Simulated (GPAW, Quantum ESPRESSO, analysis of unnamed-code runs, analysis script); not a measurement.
# Al2O3 (R-3c):Li_Al, transition levels from a 80-atom cell (Quantum ESPRESSO)

Aim: transition levels and formation energies of Li_Al in Al2O3 (R-3c), from a cell of 80 host atoms with 1 Al taken out and 1 Li put in.

Program: Quantum ESPRESSO 7.5. Level of theory: Quantum ESPRESSO plane-wave DFT, PBEsol, GBRV 1.5 PBEsol potentials. Results are calculated unless marked as measured.

### 1. The structure

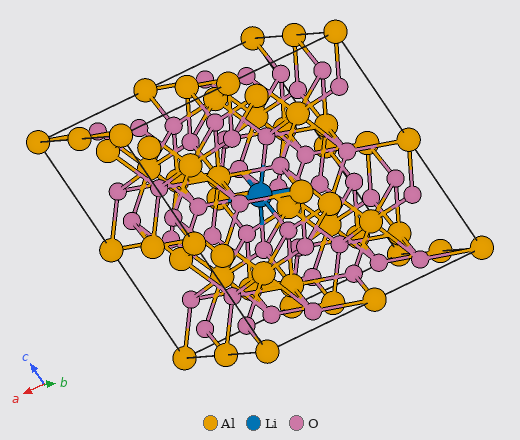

The cell as given, slightly off an axis (aluminium orange, lithium blue, oxygen pink). Bonds to atoms that aren't drawn are left out. Some periodic images of atoms are drawn too.

The cell holds 80 atoms: 31 Al, 1 Li and 48 O. Its edges and angles: a = 10.292 Å, b = 10.292 Å, c = 10.292 Å, α = 55.4°, β = 55.4°, γ = 55.4°. It derives from Al2O3 (space group R-3c). Nearest the centre at fractional (0.426, 0.426, 0.426): Li2 at 0.00 Å, O49 at 1.86 Å, O20 at 1.86 Å, O26 at 1.86 Å, O25 at 1.98 Å, O18 at 1.98 Å, O47 at 1.98 Å, Al1 at 2.66 Å.

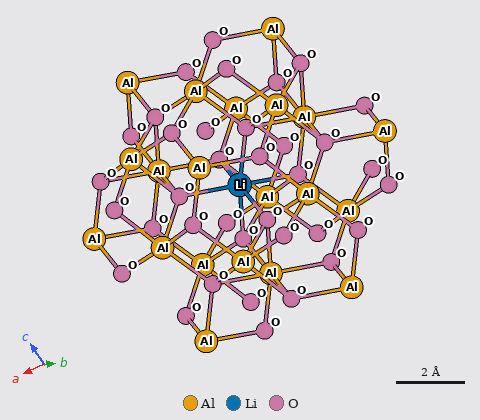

The atoms within 5 Å of the centre.

As a file:

```
CELL_PARAMETERS angstrom
4.77998 2.75972 8.68628
-4.77998 2.75972 8.68628
0.00000 -5.51945 8.68628
ATOMIC_POSITIONS crystal
Al 0.32395 0.32395 0.32395
Li 0.42605 0.42605 0.42605
Al 0.07395 0.07395 0.07395
Al 0.17605 0.17605 0.17605
O 0.22208 0.02792 0.37500
O 0.47208 0.12500 0.27792
O 0.02792 0.37500 0.22208
O 0.37500 0.22208 0.02792
O 0.12500 0.27792 0.47208
O 0.27792 0.47208 0.12500
Al 0.32395 0.32395 0.82395
Al 0.42605 0.42605 0.92605
Al 0.07395 0.07395 0.57395
Al 0.17605 0.17605 0.67605
O 0.22208 0.02792 0.87500
O 0.47208 0.12500 0.77792
O 0.02792 0.37500 0.72208
O 0.37500 0.22208 0.52792
O 0.12500 0.27792 0.97208
O 0.27792 0.47208 0.62500
Al 0.32395 0.82395 0.32395
Al 0.42605 0.92605 0.42605
Al 0.07395 0.57395 0.07395
Al 0.17605 0.67605 0.17605
O 0.22208 0.52792 0.37500
O 0.47208 0.62500 0.27792
O 0.02792 0.87500 0.22208
O 0.37500 0.72208 0.02792
O 0.12500 0.77792 0.47208
O 0.27792 0.97208 0.12500
Al 0.32395 0.82395 0.82395
Al 0.42605 0.92605 0.92605
Al 0.07395 0.57395 0.57395
Al 0.17605 0.67605 0.67605
O 0.22208 0.52792 0.87500
O 0.47208 0.62500 0.77792
O 0.02792 0.87500 0.72208
O 0.37500 0.72208 0.52792
O 0.12500 0.77792 0.97208
O 0.27792 0.97208 0.62500
Al 0.82395 0.32395 0.32395
Al 0.92605 0.42605 0.42605
Al 0.57395 0.07395 0.07395
Al 0.67605 0.17605 0.17605
O 0.72208 0.02792 0.37500
O 0.97208 0.12500 0.27792
O 0.52792 0.37500 0.22208
O 0.87500 0.22208 0.02792
O 0.62500 0.27792 0.47208
O 0.77792 0.47208 0.12500
Al 0.82395 0.32395 0.82395
Al 0.92605 0.42605 0.92605
Al 0.57395 0.07395 0.57395
Al 0.67605 0.17605 0.67605
O 0.72208 0.02792 0.87500
O 0.97208 0.12500 0.77792
O 0.52792 0.37500 0.72208
O 0.87500 0.22208 0.52792
O 0.62500 0.27792 0.97208
O 0.77792 0.47208 0.62500
Al 0.82395 0.82395 0.32395
Al 0.92605 0.92605 0.42605
Al 0.57395 0.57395 0.07395
Al 0.67605 0.67605 0.17605
O 0.72208 0.52792 0.37500
O 0.97208 0.62500 0.27792
O 0.52792 0.87500 0.22208
O 0.87500 0.72208 0.02792
O 0.62500 0.77792 0.47208
O 0.77792 0.97208 0.12500
Al 0.82395 0.82395 0.82395
Al 0.92605 0.92605 0.92605
Al 0.57395 0.57395 0.57395
Al 0.67605 0.67605 0.67605
O 0.72208 0.52792 0.87500
O 0.97208 0.62500 0.77792
O 0.52792 0.87500 0.72208
O 0.87500 0.72208 0.52792
O 0.62500 0.77792 0.97208
O 0.77792 0.97208 0.62500
```

Known beforehand: the electronic dielectric constant, (3.30, 3.30, 3.26) along x, y and z, and the static one, (9.71, 9.71, 11.85) along x, y and z, from a response run on this crystal (DFPT, PBEsol, ph.x of Quantum ESPRESSO) at that run's own cell.

The cell's shortest repeat is 9.6 Å.

### 2. Quantum ESPRESSO: the charge states

Each charge needs its own total energy at its own relaxed structure. The first state starts from small random displacements of the atoms near the defect, and the others from the structure of a charge already relaxed. A uniform background keeps charged cells neutral.

Method: Quantum ESPRESSO plane-wave DFT, PBEsol, GBRV 1.5 PBEsol potentials. One state in full; the table below says how the others differ.

Input file pw.in:

```
&CONTROL
  calculation = 'relax'
  prefix = 'pwscf'
  outdir = './tmp'
  pseudo_dir = './pseudo'
  tprnfor = .true.
  disk_io = 'low'
  nstep = 70
  forc_conv_thr = 0.00097
  etot_conv_thr = 0.0001
/
&SYSTEM
  ibrav = 0
  nat = 80
  ntyp = 3
  ecutwfc = 40
  ecutrho = 324
  nbnd = 197
  occupations = 'fixed'
  tot_charge = -2
  nosym = .true.
/
&ELECTRONS
  conv_thr = 8d-08
  electron_maxstep = 100
  mixing_beta = 0.5
/
&IONS
  ion_dynamics = 'bfgs'
/
ATOMIC_SPECIES
Al    26.9815 al_pbesol_v1.uspp.F.UPF
Li     6.9400 li_pbesol_v1.4.uspp.F.UPF
O     15.9990 o_pbesol_v1.2.uspp.F.UPF
CELL_PARAMETERS angstrom
   4.7799813494    2.7597235716    8.6862846280
  -4.7799813494    2.7597235716    8.6862846280
   0.0000000000   -5.5194471434    8.6862846280
ATOMIC_POSITIONS crystal
Al     0.3258529267    0.3177296770    0.3272793068
Li     0.4276470422    0.4310730923    0.4231953368
[... 15 atom lines left out ...]
O      0.3754118046    0.2193150571    0.5336038366
[... 1 atom line left out ...]
O      0.2774446949    0.4669619562    0.6303103669
[... 4 atom lines left out ...]
O      0.2181517696    0.5271152600    0.3743478243
O      0.4711278109    0.6202380801    0.2834990808
[... 6 atom lines left out ...]
Al     0.0677765839    0.5754894941    0.5775118210
[... 7 atom lines left out ...]
Al     0.8178546438    0.3246041555    0.3267294364
[... 5 atom lines left out ...]
O      0.5316474406    0.3766946610    0.2159683315
[... 1 atom line left out ...]
O      0.6256327408    0.2828783887    0.4711737038
[... 3 atom lines left out ...]
Al     0.5677213098    0.0751690006    0.5770154063
[... 9 atom lines left out ...]
Al     0.5722287070    0.5781336329    0.0762019554
[... 16 atom lines left out ...]
O      0.7779218274    0.9720781726    0.6250000000
K_POINTS crystal
1
0.25 0.25 0.25 1.0
```

Input file pp_potential.in:

```
&INPUTPP
  prefix = 'pwscf'
  outdir = './tmp'
  filplot = 'potential.dat'
  plot_num = 11
/
&PLOT
  nfile = 1
  filepp(1) = 'potential.dat'
  iflag = 3
  output_format = 6
  fileout = 'potential.cube'
/
```

The run is started by

```
$ OMP_NUM_THREADS=1 mpirun -n 4 pw.x -in pw.in > pw.out
$ OMP_NUM_THREADS=1 mpirun -n 4 pp.x -in pp_potential.in > pp_potential.out
```

The log of the run:

```text
[shortened: banners, details of potentials and solvers, and blank lines are left out]
     one sub-group per band group will be used
     scalapack distributed-memory algorithm (size of sub-group:  2*  2 procs)
     bravais-lattice index     =            0
     lattice parameter (alat)  =      19.4482  a.u.
     unit-cell volume          =    4639.5269 (a.u.)^3
     number of atoms/cell      =           80
     number of atomic types    =            3
     number of electrons       =       386.00
     number of Kohn-Sham states=          197
     kinetic-energy cutoff     =      40.0000  Ry
     charge density cutoff     =     324.0000  Ry
     scf convergence threshold =      8.0E-08
     mixing beta               =       0.5000
     number of iterations used =            8  plain     mixing
     energy convergence thresh.=      1.0E-04
     force convergence thresh. =      9.7E-04
     Exchange-correlation= SLA  PW   PSX  PSC
                           (   1   4  10   8   0   0   0)
     nstep                     =           70
     crystal axes: (cart. coord. in units of alat)
               a(1) = (   0.464457   0.268155   0.844022 )
               a(2) = (  -0.464457   0.268155   0.844022 )
               a(3) = (   0.000000  -0.536309   0.844022 )
     PseudoPot. # 1 for Al read from file:
     al_pbesol_v1.uspp.F.UPF
     Pseudo is Ultrasoft + core correction, Zval =  3.0
[...]
PseudoPot. # 2 for Li read from file:
     li_pbesol_v1.4.uspp.F.UPF
     Pseudo is Ultrasoft, Zval =  3.0
     PseudoPot. # 3 for O  read from file:
     o_pbesol_v1.2.uspp.F.UPF
     Pseudo is Ultrasoft + core correction, Zval =  6.0
[...]
Total force =     0.005918     Total SCF correction =     0.000044
[...]
number of scf cycles    =  11
     number of bfgs steps    =  10
     energy             old  =   -1777.3229705794 Ry
     energy             new  =   -1777.3230605607 Ry
     CASE: energy            _new < energy            _old
     new trust radius        =       0.0111423130 bohr
[...]
ATOMIC_POSITIONS (crystal)
Al               0.3287455399        0.3296725283        0.3297623465
[...]
Self-consistent Calculation
     iteration #  1     ecut=    40.00 Ry     beta= 0.50
     total energy              =   -1777.32310375 Ry
     estimated scf accuracy    <       0.00001499 Ry
     iteration #  2     ecut=    40.00 Ry     beta= 0.50
[...]
total energy              =   -1777.32310590 Ry
     estimated scf accuracy    <          2.2E-09 Ry
     iteration #  6     ecut=    40.00 Ry     beta= 0.50
[...]
k = 0.0000 0.0000 0.2962 ( 19818 PWs)   bands (ev):
   -33.2987 -11.7843 -11.2564 -10.8458 -10.8315 -10.8217 -10.7209 -10.7198
[...]
highest occupied, lowest unoccupied level (ev):     7.6477   13.6365
!    total energy              =   -1777.32310590 Ry
     estimated scf accuracy    <          7.8E-11 Ry
[...]
convergence has been achieved in   6 iterations
     Forces acting on atoms (cartesian axes, Ry/au):
     atom    1 type  1   force =     0.00029577   -0.00019205    0.00058134
[...]
Total force =     0.004162     Total SCF correction =     0.000018
[...]
bfgs converged in  12 scf cycles and  11 bfgs steps
[...]
End of BFGS Geometry Optimization
     Final energy             =   -1777.3231058965 Ry
[...]
ATOMIC_POSITIONS (crystal)
Al               0.3287455399        0.3296725283        0.3297623465
[...]
JOB DONE.
```

Elapsed: 10 min, on 4 MPI ranks of Arm Neoverse V2, shared host; peak memory 2.4 GiB.

The runs, on 4 MPI ranks of Arm Neoverse V2, shared host:

```
charge  moment held (μB)                k-points  occupations    outcome  force calls  largest force component (eV/Å)    time
    −2           no spin  one point at (¼, ¼, ¼)        fixed  converged           12                           0.024  10 min
     0           no spin  one point at (¼, ¼, ¼)        fixed  converged           11                           0.020  19 min
    −1                 1  one point at (¼, ¼, ¼)        fixed  converged           10                           0.021  23 min
     0                 2  one point at (¼, ¼, ¼)        fixed  converged            9                           0.019  23 min
```

### 3. Corrections and levels

A charged cell interacts with its periodic copies and the background. The energy of a point charge, screened by the host's static dielectric constant, removes the leading part. The potential at far atoms (Gaussian weight of 0.7 Å), less the host's and less the model's, gives a shift, which enters times the charge.

The host is the defect-free supercell at the same k-points; band edges come from the unit cell, dense mesh. Chemical potentials: Al (fcc), Li (bcc) and O (O2 molecule), in the same program.

Quantum ESPRESSO, by state, in eV:

```
charge  moment (μB)  energy over the host, electrons at the valence top  point-charge term  shift at far sites  its spread  correction
    −2            0                                             -97.532              0.908              -0.138       0.043       1.185
     0            0                                             -97.588              0.000              -0.248       0.025       0.000
    −1            1                                             -97.679              0.227              -0.186       0.022       0.413
     0            2                                             -97.693              0.000              -0.244       0.031       0.000
```

Potentials at atomic sites for charge −2, some of the atoms:

```
atom  distance from the model charge, at the starting site (Å)  potential less the host's (eV)  point-charge model (eV)
 O49                                                     1.970                           0.753                    0.514
 O25                                                     2.077                           0.679                    0.477
Al41                                                     3.200                          -0.113                    0.042
 O29                                                     3.244                          -0.137                    0.020
Al54                                                     3.493                          -0.168                   -0.016
 O45                                                     3.582                          -0.194                   -0.035
 O10                                                     3.881                           0.023                   -0.043
 O58                                                     4.369                          -0.231                   -0.111
 O19                                                     4.412                          -0.243                   -0.118
 O15                                                     4.458                          -0.253                   -0.129
Al52                                                     4.775                          -0.239                   -0.114
  O8                                                     5.077                          -0.254                   -0.141
 O55                                                     5.258                          -0.234                   -0.181
 O56                                                     5.390                          -0.310                   -0.184
Al31                                                     5.466                          -0.351                   -0.158
Al71                                                     5.766                          -0.244                   -0.175
```

Levels between the charges obtained, the lowest state of each, in eV from the valence top:

```
  level  corrected  uncorrected
 (0/−1)      0.427        0.014
(−1/−2)      0.919        0.147
```

Limit set by the element alone; other compounds of these elements are not counted. Chemical potentials from the elements' reference states: Al 0.00 eV, O -5.17 eV, Li 0.00 eV. Formation energies (Al-rich), with the Fermi level at the valence top and at the conduction bottom (gap 5.99 eV):

```
charge  at valence top (eV)  at conduction bottom (eV)  correction included (eV)
     0                 7.14                       7.14                      0.00
    −1                 7.57                       1.58                      0.41
    −2                 8.49                      -3.49                      1.19
```

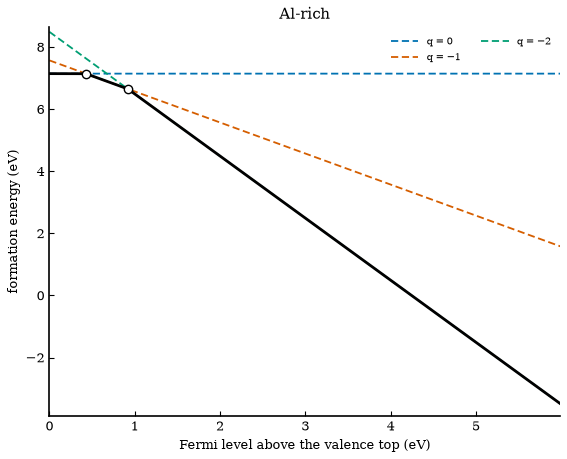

Formation energy against Fermi level; the thick line follows the lowest charge state and circles mark the transition levels.

Limit set by the element alone; other compounds of these elements are not counted. Chemical potentials from the elements' reference states: O 0.00 eV, Al -7.75 eV, Li 0.00 eV. Formation energy by charge state (O-rich; gap 5.99 eV):

```
charge  at valence top (eV)  at conduction bottom (eV)  correction included (eV)
     0                -0.61                      -0.61                      0.00
    −1                -0.18                      -6.17                      0.41
    −2                 0.74                     -11.24                      1.19
```

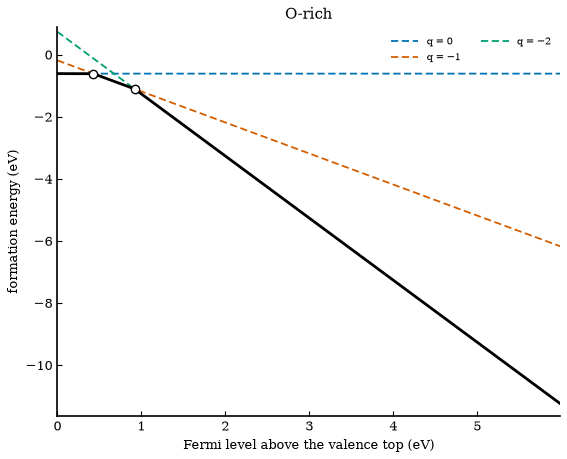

Formation energy against Fermi level; the thick line follows the lowest charge state and circles mark the transition levels.

### 4. What came out

| Property | Result |
| --- | --- |
| gap of the host | 5.99 eV |
| level (0/minus 1) | 0.43 eV above the valence top |
| level (minus 1/minus 2) | 0.92 eV above the valence top |
| formation energy at charge 0, Fermi level at the valence top, the exchanged atoms from their elements | 7.14 eV |
| formation energy at charge minus 1, Fermi level at the valence top, the exchanged atoms from their elements | 7.57 eV |
| formation energy at charge minus 2, Fermi level at the valence top, the exchanged atoms from their elements | 8.49 eV |

With Quantum ESPRESSO, Li_Al has (0/−1) at 0.43 and (−1/−2) at 0.92 eV above the valence top, in a gap of 5.99 eV (charges −2 to 0 were run). The largest correction, 1.185 eV at charge −2, is 0.908 eV from the point charge and 0.277 eV from the shift. Under Al-rich conditions the lowest formation energy of the charges run is negative for Fermi levels from 4.25 to 5.99 eV. Under O-rich conditions the lowest formation energy of the charges run is negative for Fermi levels from 0.00 to 5.99 eV. The foreign element is taken from its own standard phase; compounds that it forms with the host's elements would lower its chemical potential, for oxides and fluorides by several eV, and raise these energies as much. Where the chemical potentials rest on the O2 molecule, as in the limit rich in that element, it is taken at 0 K, with no correction of the binding and no zero-point energy. Keep in mind: one k-point off the zone centre stands for the whole zone; PBEsol makes the gap too small and tends to spread out bound carriers.

[Logs are printed without paths, hosts, clocks, repeated set-up lines and the standing remarks that a program may print on its own settings, such as how far it seeks lower states.]

[Hosts, paths, dates, database ids (printed as entryN), source tags and the programs' standing remarks are cut or masked in the printed files.]

[Where a table of states has a column of steps, it counts the stored structures, which are thinned; the runs took as many ionic steps or more.]

[For some hosts the program warned that the k-mesh of the response run may be too coarse for force constants and the static dielectric constant; such warnings are not shown here.]
